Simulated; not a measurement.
**ClH4N2SV: one molecule under many settings**

How do the results and run time of ClH4N2SV respond when the settings are drawn wide?

Method: the settings change from run to run; program: unnamed code, Gaussian basis.

**1. The geometry**

An earlier PBE0-D4 in a triple-zeta def2 set relaxation fixed the geometry.

SMILES `[NH2][V]([NH2])(=[S])[Cl]`, 9 atoms, charge 0, spin multiplicity 1.

Atoms are counted from 1 here; the program's logs count them from 0.

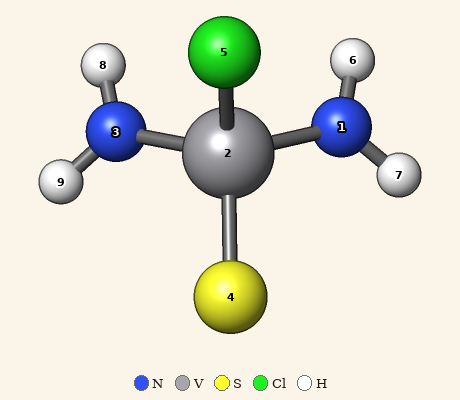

The geometry (nitrogen blue, vanadium grey, sulfur yellow, chlorine green, hydrogen white); atoms are numbered from 1 in the order of the file.

**2. RPBE/6-31G***

Options: high accuracy.

Input file in.yaml:

```yaml
crystal:
  periodic: [false, false, false]
  atoms:
    - {symbol: N, position_ang: [-1.185902, 0.855176, -0.530361]}
    - {symbol: V, position_ang: [0.407848, 0.007914, -0.404447]}
    - {symbol: N, position_ang: [0.547290, -0.948072, 1.125311]}
    - {symbol: S, position_ang: [0.565182, -1.250567, -1.939851]}
    - {symbol: Cl, position_ang: [1.980400, 1.511388, -0.412834]}
    - {symbol: H, position_ang: [-1.525620, 1.465344, 0.201956]}
    - {symbol: H, position_ang: [-1.846947, 0.772885, -1.287234]}
    - {symbol: H, position_ang: [0.394671, -0.527550, 2.033004]}
    - {symbol: H, position_ang: [0.751478, -1.932817, 1.197255]}
basis:
  gaussian: {orbitals: "6-31G*"}
hamiltonian: {xc: {name: RPBE}}
accuracy: high
output: {forces: true}
```

Command:

```
$ dft run in.yaml --threads 4 --pin off --events-out ev --progress --plain --max-ram 10444MiB
```

Output:

```text
Functional definition: RPBE
  name "RPBE"
  cite "Hammer, Hansen & Nørskov, Phys. Rev. B 59, 7413 (1999) doi:10.1103/PhysRevB.59.7413"
  cite "Perdew, Burke & Ernzerhof, Phys. Rev. Lett. 77, 3865 (1996) doi:10.1103/PhysRevLett.77.3865"
  parameter kappa = 0.804
  parameter beta = 0.06672455060314922
  exchange = rpbe_x(kappa = kappa, mu = beta*pi^2/3)
  correlation = pbe_c(beta = beta)
2498 factors; integrals over basis functions are off by at most 3.7e-9 eV
mean field evaluation 1: about -52073.0098 eV, gradient 8.9e1 eV
mean field evaluation 2: about -51820.8774 eV, gradient 3.6e2 eV
mean field evaluation 4: about -51962.0036 eV, gradient 2.7e2 eV
mean field evaluation 8: about -52088.9137 eV, gradient 3.7e-1 eV
mean field evaluation 16: about -52088.9144 eV, gradient 2.0e-8 eV
mean field -52088.91442009 eV, -1914.2322978041 hartree, gradient 2.0e-8 eV, S^2 0.000000; 0 other end points of the search recorded, 0 dependent functions left out
the calculation of the forces begins
reference -52088.91442671 eV, -1914.2322980472 hartree; 37, 37 occupied and 75, 75 virtual orbitals, 2498 factors
Total energy: -52088.91442671 eV, -1914.2322980472 hartree
Atom 0 at    -1.185902     0.855176    -0.530361 Å, force    -0.019491     0.027166    -0.006439 eV/Å
Atom 1 at     0.407848     0.007914    -0.404447 Å, force     0.086480     0.292715     0.228164 eV/Å
Atom 2 at     0.547290    -0.948072     1.125311 Å, force     0.015607    -0.010293     0.028280 eV/Å
Atom 3 at     0.565182    -1.250567    -1.939851 Å, force     0.079975    -0.749171    -0.899700 eV/Å
Atom 4 at     1.980400     1.511388    -0.412834 Å, force     0.504056     0.493464     0.009809 eV/Å
Atom 5 at    -1.525620     1.465344     0.201956 Å, force    -0.261112     0.370882     0.402324 eV/Å
Atom 6 at    -1.846947     0.772885    -1.287234 Å, force    -0.444981    -0.010455    -0.438062 eV/Å
Atom 7 at     0.394671    -0.527550     2.033004 Å, force    -0.084015     0.188803     0.569814 eV/Å
Atom 8 at     0.751478    -1.932817     1.197255 Å, force     0.123481    -0.603111     0.105811 eV/Å
Dipole moment:    -0.686767    -0.074024     0.638780 e Å
```

Run time: 6 s. Hardware: 4 threads of Arm Neoverse V2, shared host; peak memory 0.37 GiB.

Largest force 1.174 eV/Å, dipole 4.52 D.

**3. wB97/6-31G**

This run has finite nuclei, high accuracy.

in.yaml, as its differences from that of step 2:

```diff
@@ -13,4 +13,4 @@
 basis:
-  gaussian: {orbitals: "6-31G*"}
-hamiltonian: {xc: {name: RPBE}}
+  gaussian: {orbitals: 6-31G, nuclear_model: gaussian}
+hamiltonian: {xc: {name: wB97}}
 accuracy: high
```

The command is unchanged.

Output:

```text
Functional definition: wB97
  name "wB97"
  cite "Chai & Head-Gordon, J. Chem. Phys. 128, 084106 (2008) doi:10.1063/1.2834918"
  cite "Becke, J. Chem. Phys. 107, 8554 (1997) doi:10.1063/1.475007"
  parameter omega = 0.4/bohr
  parameter cx1 = 1.13116
  parameter cx2 = -2.74915
  parameter cx3 = 12.0900
  parameter cx4 = -5.71642
  parameter css1 = -2.55352
  parameter css2 = 11.8926
  parameter css3 = -26.9452
  parameter css4 = 17.0927
  parameter cos1 = 3.99051
  parameter cos2 = -17.0066
  parameter cos3 = 1.07292
  parameter cos4 = 8.88211
  # The coefficients of nought are those of the uniform gas.
  exchange = spin_sum(e_x_unif_sr(omega)*poly(b97_u_x, 1, cx1, cx2, cx3, cx4)) + exact_x_lr(omega)
  correlation = spin_sum(e_c_pw_same_spin*poly(b97_u_same, 1, css1, css2, css3, css4))
      + integral(e_c_pw_opposite_spin*poly(b97_u_opposite, 1, cos1, cos2, cos3, cos4))
2085 factors; integrals over basis functions are off by at most 4.6e-9 eV
586 factors; integrals over basis functions are off by at most 2.0e-9 eV
mean field evaluation 1: about -52072.4646 eV, gradient 8.4e1 eV
mean field evaluation 2: about -51775.3805 eV, gradient 4.4e2 eV
mean field evaluation 4: about -52087.1736 eV, gradient 3.2e1 eV
mean field evaluation 8: about -52088.9734 eV, gradient 2.5e-1 eV
mean field evaluation 16: about -52088.9738 eV, gradient 8.1e-4 eV
mean field -52088.97375136 eV, -1914.2344781878 hartree, gradient 4.7e-8 eV, S^2 0.000000; 0 other end points of the search recorded, 0 dependent functions left out
the calculation of the forces begins
reference -52088.97374948 eV, -1914.2344781189 hartree; 37, 37 occupied and 44, 44 virtual orbitals, 2085 factors
Total energy: -52088.97374948 eV, -1914.2344781189 hartree
Atom 0 at    -1.185902     0.855176    -0.530361 Å, force     0.363421    -0.160613     0.099160 eV/Å
Atom 1 at     0.407848     0.007914    -0.404447 Å, force    -0.667446    -0.487733     0.166791 eV/Å
Atom 2 at     0.547290    -0.948072     1.125311 Å, force    -0.052576     0.274940    -0.298701 eV/Å
Atom 3 at     0.565182    -1.250567    -1.939851 Å, force    -0.010117    -0.055239    -0.049645 eV/Å
Atom 4 at     1.980400     1.511388    -0.412834 Å, force     0.432318     0.449243     0.036889 eV/Å
Atom 5 at    -1.525620     1.465344     0.201956 Å, force    -0.006050     0.114616     0.193974 eV/Å
Atom 6 at    -1.846947     0.772885    -1.287234 Å, force    -0.090493    -0.057611    -0.232512 eV/Å
Atom 7 at     0.394671    -0.527550     2.033004 Å, force    -0.046051     0.155919     0.155840 eV/Å
Atom 8 at     0.751478    -1.932817     1.197255 Å, force     0.076994    -0.233522    -0.071796 eV/Å
Dipole moment:    -0.817419    -0.140322     0.703414 e Å
```

Run time: 15 s. Hardware: 4 threads of Arm Neoverse V2, shared host; peak memory 0.62 GiB.

Largest force 0.843 eV/Å, dipole 5.22 D.

**4. PBE0-DH/def2-SVPD**

in.yaml, as its differences from that of step 3:

```diff
@@ -13,5 +13,3 @@
 basis:
-  gaussian: {orbitals: 6-31G, nuclear_model: gaussian}
-hamiltonian: {xc: {name: wB97}}
-accuracy: high
-output: {forces: true}
+  gaussian: {orbitals: def2-SVPD}
+hamiltonian: {xc: {name: PBE0-DH}}
```

Launched as before.

Output:

```text
Functional definition: PBE0-DH
  name "PBE0-DH"
  cite "Brémond & Adamo, J. Chem. Phys. 135, 024106 (2011) doi:10.1063/1.3604569"
  cite "Perdew, Burke & Ernzerhof, Phys. Rev. Lett. 77, 3865 (1996) doi:10.1103/PhysRevLett.77.3865"
  parameter a = 1/2
  parameter c = 1/8
  exchange = (1 - a)*pbe_x + a*exact_x
  correlation = (1 - c)*pbe_c + c*(mp2_os + mp2_ss)
1561 factors; integrals over basis functions are off by at most 1.1e-3 eV
mean field evaluation 1: about -52045.0891 eV, gradient 7.5e1 eV
mean field evaluation 2: about -52045.2134 eV, gradient 7.5e1 eV
mean field evaluation 4: about -52053.8865 eV, gradient 3.7e1 eV
mean field evaluation 8: about -52056.7877 eV, gradient 3.6e-1 eV
mean field evaluation 16: about -52056.7928 eV, gradient 5.9e-3 eV
mean field evaluation 32: about -52006.7158 eV, gradient 9.1e1 eV
mean field -52056.79276372 eV, -1913.0518487052 hartree, gradient 3.4e-6 eV, S^2 0.000000; 1 other end points of the search recorded, 0 dependent functions left out
17 core orbitals not correlated: weight in the atoms' cores, before any rotation towards them, 1.000 or more for the frozen orbitals, at most 0.000 for the correlated occupied ones
reference -52056.79279437 eV, -1913.0518498317 hartree; 20, 20 occupied and 123, 123 virtual orbitals, 1561 factors
second order -44.77337903 eV of doubles, -0.00000000 eV of singles
Total energy: -52062.38946675 eV, -1913.2575237481 hartree
```

Run time: 8 s. Hardware: 4 threads of Arm Neoverse V2, shared host; peak memory 0.56 GiB.

**5. B97M-V/ANO-RCC-VTZP**

This run has multiplicity 3, atoms shaken by 0.08 Å, relativity set to none, high accuracy.

Input file in.yaml:

```yaml
crystal:
  periodic: [false, false, false]
  atoms:
    - {symbol: N, position_ang: [-1.074157, 0.927024, -0.486227]}
    - {symbol: V, position_ang: [0.341419, -0.036325, -0.594663]}
    - {symbol: N, position_ang: [0.687726, -0.892971, 1.260448]}
    - {symbol: S, position_ang: [0.612349, -1.305308, -1.982874]}
    - {symbol: Cl, position_ang: [1.888516, 1.537261, -0.356042]}
    - {symbol: H, position_ang: [-1.552520, 1.424456, 0.271360]}
    - {symbol: H, position_ang: [-1.836090, 0.778011, -1.341810]}
    - {symbol: H, position_ang: [0.402090, -0.570133, 2.043445]}
    - {symbol: H, position_ang: [0.707493, -1.870853, 1.139045]}
basis:
  gaussian: {orbitals: ANO-RCC-VTZP}
magnetization: {spin_polarized: true, initial_magnetization: 2}
hamiltonian: {xc: {name: B97M-V}, pseudopotentials: {relativity: none}}
accuracy: high
output: {forces: true}
```

Same command.

Output:

```text
Functional definition: B97M-V
  name "B97M-V"
  cite "Mardirossian & Head-Gordon, J. Chem. Phys. 142, 074111 (2015) doi:10.1063/1.4907719"
  cite "Becke, J. Chem. Phys. 107, 8554 (1997) doi:10.1063/1.475007"
  cite "Vydrov & Van Voorhis, J. Chem. Phys. 133, 244103 (2010) doi:10.1063/1.3521275"
  # Of w^i u^j: cxij and so on, Table III.
  parameter cx00 = 1.000
  parameter cx01 = 1.308
  parameter cx02 = 1.901
  parameter cx10 = 0.416
  parameter cx11 = 3.070
  parameter css00 = 1.000
  parameter css02 = -1.855
  parameter css10 = -5.668
  parameter css32 = -20.497
  parameter css42 = -20.364
  parameter cos00 = 1.000
  parameter cos01 = 1.573
  parameter cos03 = -6.298
  parameter cos10 = 2.535
  parameter cos32 = -6.427
  parameter b = 6.0
  parameter c = 0.01
  gx(w, u) = cx00 + cx01*u + cx02*u^2 + (cx10 + cx11*u)*w
  gss(w, u) = css00 + css02*u^2 + css10*w + (css32*w^3 + css42*w^4)*u^2
  gos(w, u) = cos00 + cos01*u + cos03*u^3 + cos10*w + cos32*w^3*u^2
  exchange = spin_sum(e_x_unif_s*gx(b97_w, b97_u_x))
  correlation = spin_sum(e_c_pw_mod_same_spin*gss(b97_w, b97_u_same))
      + integral(e_c_pw_mod_opposite_spin*gos(b97_w_opposite, b97_u_opposite)) + vv10(b, c)
4609 factors; integrals over basis functions are off by at most 3.9e-9 eV
mean field evaluation 1: about -51969.9879 eV, gradient 9.3e1 eV
mean field evaluation 2: about -51572.6174 eV, gradient 2.3e2 eV
mean field evaluation 4: about -51994.5246 eV, gradient 4.1e1 eV
mean field evaluation 8: about -52003.9151 eV, gradient 1.0e1 eV
mean field evaluation 16: about -52004.5219 eV, gradient 3.6e-2 eV
mean field evaluation 32: about -52004.5219 eV, gradient 1.7e-5 eV
mean field evaluation 64: about -52003.8811 eV, gradient 7.7e0 eV
mean field evaluation 96: about -52004.3655 eV, gradient 4.6e0 eV
mean field -52004.52194758 eV, -1911.1309316425 hartree, gradient 6.7e-8 eV, S^2 2.022045; 10 other end points of the search recorded, 0 dependent functions left out
the calculation of the forces begins
reference -52004.52196583 eV, -1911.1309323131 hartree; 38, 36 occupied and 205, 207 virtual orbitals, 4609 factors
WARN: the results are in doubt because the basis set is contracted for relativity, which is off
Total energy: -52004.52196583 eV, -1911.1309323131 hartree
Atom 0 at    -1.074157     0.927024    -0.486227 Å, force    -6.733544     1.079493    -2.316895 eV/Å
Atom 1 at     0.341419    -0.036325    -0.594663 Å, force     2.860914     2.464185     3.541162 eV/Å
Atom 2 at     0.687726    -0.892971     1.260448 Å, force     1.626970    -1.611510    -7.440931 eV/Å
Atom 3 at     0.612349    -1.305308    -1.982874 Å, force     0.601269    -3.724281    -3.917708 eV/Å
Atom 4 at     1.888516     1.537261    -0.356042 Å, force     0.603810     0.055640     0.189724 eV/Å
Atom 5 at    -1.552520     1.424456     0.271360 Å, force     0.378889     0.017823    -0.641323 eV/Å
Atom 6 at    -1.836090     0.778011    -1.341810 Å, force     2.420329     0.573232     3.026708 eV/Å
Atom 7 at     0.402090    -0.570133     2.043445 Å, force    -2.034095     2.346558     6.868137 eV/Å
Atom 8 at     0.707493    -1.870853     1.139045 Å, force     0.275459    -1.201140     0.691126 eV/Å
Dipole moment:    -0.757868    -0.227404     0.853289 e Å
In doubt: the basis set is contracted for relativity, which is off
```

Wall time 7.5 min (4 threads of Arm Neoverse V2, shared host); peak memory 3.3 GiB.

Largest force 7.785 eV/Å, dipole 5.59 D, ⟨S²⟩ 2.022. The log holds a warning on this run.

(Part 1 of 2 ends here.)
